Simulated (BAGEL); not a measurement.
**C2H6 (ethane): levels of theory compared**

Wanted: a comparison of 6 runs (HF/STO-3G, HF/3-21G, HF/def2-SVP, B3LYP/6-31G*, PBE0/def2-SVP) of C2H6 (ethane). 

Program for the calculation: BAGEL 1.2.2.

2 further runs of the same task are left out: 2 that didn't finish.

**What is known from experiment.**

Gas-phase NMR on pure $^{13}$C-enriched ethane at room temperature, extrapolated to zero density, gives absolute isotropic shieldings for $^{13}$C$_2$H$_6$ of $180.775 \pm 0.002$ ppm for carbon and $29.889 \pm 0.002$ ppm for hydrogen [1]. Both rest on adopted shieldings of liquid TMS, $186.37$ and $32.815$ ppm [1], so the absolute carbon scale is less certain than the quoted error suggests. The spin–spin couplings are $^1J(\mathrm{C,H}) = 124.98 \pm 0.03$ Hz, $^1J(\mathrm{C,C}) = 35.00 \pm 0.02$ Hz, $^2J(\mathrm{C,H}) = -4.79 \pm 0.02$ Hz and $^3J(\mathrm{H,H}) = 8.08 \pm 0.02$ Hz [1]. The last is an average over internal rotation, to be compared with a weighted mean of gauche and trans couplings. Earlier measurements quoted in the same paper differ from these couplings by up to about $0.6$ Hz [1].

The infrared bands come from ethane formed within ices, not from the gas. The CH$_3$ rock lies at $822$ cm$^{-1}$ in a UV-irradiated CH$_3$OH:CH$_4$ ice at 30 K [2]. In an ice grown from C$_2$H$_2$, CO and H on gold at 10 K, bands at $1371$ and $2882$ cm$^{-1}$ are assigned to $\nu_6$ and $\nu_5$ [3]. Ethane produced from acetic acid in xenon at 10 K absorbs at $2880$ and $2973$ cm$^{-1}$ [4]; the lower band agrees with the $\nu_5$ position to $2$ cm$^{-1}$. Against a static calculation at the equilibrium geometry, vibrational averaging lowers both shieldings, while the C–H stretching bands fall roughly $100$ cm$^{-1}$ or more below harmonic values, mostly through anharmonicity and only by about $10$ cm$^{-1}$ through the surroundings.

Sources

[1] "Gas-Phase Studies of NMR Shielding and Indirect Spin–Spin Coupling in 13C-Enriched Ethane and Ethylene" (2024, doi:10.3390/molecules29184460)
[2] "Formation rates of complex organics in UV irradiated CH3OH-rich ices I: Experiments" (2009, arXiv:0908.1169)
[3] "Formation of interstellar propanal and 1-propanol ice: a pathway involving solid-state CO hydrogenation" (2019, arXiv:1905.07801)
[4] "UV-photoprocessing of acetic acid (CH3COOH)-bearing interstellar ice analogs" (2023, arXiv:2312.01845)

This is context; the session makes no direct comparison.

## Step 1: The system as given

C2H6: 8 atoms, total charge 0, spin state singlet. SMILES: `CC`. The coordinates come from a PBE0-D4/def2-TZVP relaxation.

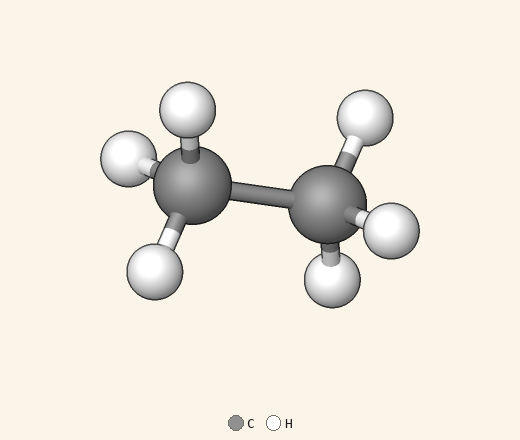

Viewed from a chosen angle; carbon grey, hydrogen white.

## Step 2: The energy at HF/STO-3G (run 1)

Contents of job.json:

```json
{ "bagel" : [

{
  "title" : "molecule",
  "basis" : "sto-3g",
  "df_basis" : "qzvpp-jkfit",
  "angstrom" : true,
  "geometry" : [
    { "atom" : "C", "xyz" : [      -0.326800,       0.132200,      -0.672500 ] },
    { "atom" : "C", "xyz" : [       0.326800,      -0.132200,       0.672500 ] },
    { "atom" : "H", "xyz" : [       0.070500,      -0.529600,      -1.445900 ] },
    { "atom" : "H", "xyz" : [      -1.407100,      -0.025700,      -0.629000 ] },
    { "atom" : "H", "xyz" : [      -0.158600,       1.160200,      -1.002400 ] },
    { "atom" : "H", "xyz" : [      -0.070400,       0.529600,       1.445900 ] },
    { "atom" : "H", "xyz" : [       1.407100,       0.025600,       0.628900 ] },
    { "atom" : "H", "xyz" : [       0.158500,      -1.160100,       1.002500 ] }
  ]
},

{ "title" : "hf", "df" : false },

{ "title" : "print", "file" : "orbitals.molden", "orbitals" : true }

]}
```

Started as:

```console
$ BAGEL_NUM_THREADS=1 BAGEL job.json > job.out
```

The log of the run:

```text
* using 1 threads per process

  ===============================================================
  ===============================================================

  *** Geometry ***

  { "atom" : "C", "xyz" : [     -0.617562,      0.249822,     -1.270841 ] },
  { "atom" : "C", "xyz" : [      0.617562,     -0.249822,      1.270841 ] },
  { "atom" : "H", "xyz" : [      0.133226,     -1.000799,     -2.732355 ] },
[... 4 lines of this table left out ...]
  { "atom" : "H", "xyz" : [      0.299522,     -2.192271,      1.894450 ] },

  Number of auxiliary basis functions:      258

  Since a DF basis is specified, we compute 2- and 3-index integrals:
    o Being stored without compression. Storage requirement is 0.001 GB

  Number of basis functions:       16
  Number of electrons      :       18

    * METHOD: MOLECULE                             0.04

  *** RHF ***

  === Nuclear Repulsion ===
    42.3285295130

      * DIIS with orbital gradients will be used.

  === RHF iteration (sto-3g) ===
      0        -78.19841391          0.03135692           0.01
      1        -78.29879899          0.00770376           0.01
      2        -78.30546023          0.00122583           0.01
[... 6 lines of this table left out ...]
      9        -78.30561703          0.00000000           0.01
    * SCF iteration converged.

    * Permanent dipole moment:
           (    0.000001,     0.000004,    -0.000006) a.u.

    * METHOD: HF                                   0.15

    * METHOD: PRINT                                0.00

  ===============================================================
```

It took 0.32 s on 1 thread of Arm Neoverse V1, shared host.

## Step 3: The energy at HF/3-21G (run 2)

Contents of input.json:

```json
{ "bagel": [

{
  "title": "molecule",
  "basis": "3-21g",
  "df_basis": "qzvpp-jkfit",
  "angstrom": "false",
  "geometry": [
    { "atom": "C", "xyz": [    -0.61756250,     0.24982179,    -1.27084082 ] },
    { "atom": "C", "xyz": [     0.61756250,    -0.24982179,     1.27084082 ] },
    { "atom": "H", "xyz": [     0.13322569,    -1.00079896,    -2.73235500 ] },
    { "atom": "H", "xyz": [    -2.65903363,    -0.04856596,    -1.18863773 ] },
    { "atom": "H", "xyz": [    -0.29971056,     2.19246025,    -1.89426147 ] },
    { "atom": "H", "xyz": [    -0.13303672,     1.00079896,     2.73235500 ] },
    { "atom": "H", "xyz": [     2.65903363,     0.04837699,     1.18844876 ] },
    { "atom": "H", "xyz": [     0.29952159,    -2.19227128,     1.89445044 ] }
  ]
},

{ "title": "hf", "df": "false" },

{ "title": "print", "file": "orbitals.molden", "orbitals": "true" }

]}
```

Started as:

```console
$ BAGEL_NUM_THREADS=1 BAGEL input.json > input.out
```

The log of the run:

```text
* using 1 threads per process

  ===============================================================
  ===============================================================

  *** Geometry ***

  { "atom" : "C", "xyz" : [     -0.617563,      0.249822,     -1.270841 ] },
  { "atom" : "C", "xyz" : [      0.617563,     -0.249822,      1.270841 ] },
  { "atom" : "H", "xyz" : [      0.133226,     -1.000799,     -2.732355 ] },
[... 4 lines of this table left out ...]
  { "atom" : "H", "xyz" : [      0.299522,     -2.192271,      1.894450 ] },

  Number of auxiliary basis functions:      258

  Since a DF basis is specified, we compute 2- and 3-index integrals:
    o Being stored without compression. Storage requirement is 0.002 GB

  Number of basis functions:       30
  Number of electrons      :       18

    * METHOD: MOLECULE                             0.05

  *** RHF ***

  === Nuclear Repulsion ===
    42.3285295150

      * DIIS with orbital gradients will be used.

  === RHF iteration (3-21g) ===
      0        -73.74095676          0.04690693           0.01
      1        -78.48502301          0.06532063           0.01
      2        -78.73113124          0.02742951           0.01
[... 8 lines of this table left out ...]
     11        -78.79339679          0.00000000           0.01
    * SCF iteration converged.

    * Permanent dipole moment:
           (    0.000005,     0.000011,    -0.000023) a.u.

    * METHOD: HF                                   0.19

    * METHOD: PRINT                                0.00

  ===============================================================
```

It took 0.36 s on 1 thread of Arm Neoverse V1, shared host.

Runs 3 to 4 aren't shown in full; the table further down has their settings and results.

## Step 4: Energy and gradient at B3LYP/6-31G(d) (density fitting with qzvpp-jkfit, Cartesian functions) (run 5)

Contents of dft.json:

```json
{ "bagel" : [

{
  "title" : "molecule",
  "basis" : "6-31gs.json",
  "df_basis" : "qzvpp-jkfit",
  "angstrom" : true,
  "cartesian" : true,
  "geometry" : [
    { "atom" : "C", "xyz" : [   -0.326800,    0.132200,   -0.672500 ] },
    { "atom" : "C", "xyz" : [    0.326800,   -0.132200,    0.672500 ] },
    { "atom" : "H", "xyz" : [    0.070500,   -0.529600,   -1.445900 ] },
    { "atom" : "H", "xyz" : [   -1.407100,   -0.025700,   -0.629000 ] },
    { "atom" : "H", "xyz" : [   -0.158600,    1.160200,   -1.002400 ] },
    { "atom" : "H", "xyz" : [   -0.070400,    0.529600,    1.445900 ] },
    { "atom" : "H", "xyz" : [    1.407100,    0.025600,    0.628900 ] },
    { "atom" : "H", "xyz" : [    0.158500,   -1.160100,    1.002500 ] }
  ]
},
{
  "title" : "force",
  "method" : [
    {
      "title" : "ks",
      "xc_func" : "b3lyp"
    }
  ]
}

]}
```

The basis set 6-31G* is read from a file made from the Basis Set Exchange's data (not shown).

Started as:

```console
$ BAGEL_NUM_THREADS=1 BAGEL dft.json > dft.out
```

The log of the run:

```text
* using 1 threads per process

  ===============================================================
  ===============================================================

  Cartesian basis functions are used
  *** Geometry ***

[... 20 lines left out ...]
    * Removing 13461 points whose weight is below 1.00e-10
[... 13 lines left out ...]
    * SCF iteration converged.
[... 1 line left out ...]
    * Permanent dipole moment:
[... 38 lines left out ...]
    * METHOD: FORCE                                3.34

  ===============================================================
```

Wall time 3.6 s (1 thread of Arm Neoverse V1, shared host); peak memory 0.5 GiB.

## Step 5: Energy and forces at PBE0/def2-SVP (density fitting with qzvpp-jkfit) (run 6)

Contents of dft.json:

```json
{ "bagel" : [

{
  "title" : "molecule",
  "basis" : "svp",
  "df_basis" : "qzvpp-jkfit",
  "geometry" : [
    { "atom" : "C", "xyz" : [    -0.61756250,     0.24982179,    -1.27084082 ] },
    { "atom" : "C", "xyz" : [     0.61756250,    -0.24982179,     1.27084082 ] },
    { "atom" : "H", "xyz" : [     0.13322569,    -1.00079896,    -2.73235500 ] },
    { "atom" : "H", "xyz" : [    -2.65903363,    -0.04856596,    -1.18863773 ] },
    { "atom" : "H", "xyz" : [    -0.29971056,     2.19246025,    -1.89426147 ] },
    { "atom" : "H", "xyz" : [    -0.13303672,     1.00079896,     2.73235500 ] },
    { "atom" : "H", "xyz" : [     2.65903363,     0.04837699,     1.18844876 ] },
    { "atom" : "H", "xyz" : [     0.29952159,    -2.19227128,     1.89445044 ] }
  ]
},

{
  "title" : "force",
  "method" : [
    {
      "title" : "ks",
      "xc_func" : "pbe0"
    }
  ]
}

]}
```

Started as:

```console
$ BAGEL_NUM_THREADS=1 BAGEL dft.json > dft.out
```

The log of the run:

```text
* using 1 threads per process

  ===============================================================
  ===============================================================

  *** Geometry ***

  { "atom" : "C", "xyz" : [     -0.617563,      0.249822,     -1.270841 ] },
  { "atom" : "C", "xyz" : [      0.617563,     -0.249822,      1.270841 ] },
  { "atom" : "H", "xyz" : [      0.133226,     -1.000799,     -2.732355 ] },
[... 4 lines of this table left out ...]
  { "atom" : "H", "xyz" : [      0.299522,     -2.192271,      1.894450 ] },

[... 14 lines left out ...]
    * Removing 13461 points whose weight is below 1.00e-10
[... 13 lines left out ...]
    * SCF iteration converged.
[... 1 line left out ...]
    * Permanent dipole moment:
[... 38 lines left out ...]
    * METHOD: FORCE                                4.24

  ===============================================================
```

Run time: 4.5 s. Hardware: 1 thread of Arm Neoverse V1, shared host; peak memory 0.63 GiB.

## Step 6: All runs side by side

```
run                                                                 level  integral approximation      task  energy (Eh)  dipole moment (D)  wall time
  1                                                             HF/STO-3G                    none    energy   -78.305617               0.00     0.32 s
  2                                                              HF/3-21G                    none    energy   -78.793397               0.00     0.36 s
  3                                                           HF/def2-SVP                    none    energy   -79.174998               0.00      1.6 s
  4  B3LYP/6-31G* (density fitting with qzvpp-jkfit, spherical functions)             qzvpp-jkfit  gradient   -79.828939               0.00      3.6 s
  5  B3LYP/6-31G* (density fitting with qzvpp-jkfit, Cartesian functions)             qzvpp-jkfit  gradient   -79.830322               0.00      3.6 s
  6                      PBE0/def2-SVP (density fitting with qzvpp-jkfit)             qzvpp-jkfit  gradient   -79.663849               0.00      4.5 s
```

## Step 7: Results

| quantity | value |
| --- | --- |
| run 6: total energy | -79.66385 Eh |
| run 6: dipole moment | 0.00 D |
| run 6: largest force on an atom | 0.306 eV/Å |

What this shows: Over runs 1, 2, 3 the HOMO–LUMO gap runs from 18.13 eV (HF/def2-SVP) to 29.88 eV (HF/STO-3G). Totals of different functionals can't be ranked against each other. In run 1 the basis is minimal, so the values are rough. All runs together took 14 s, the longest 4.5 s.
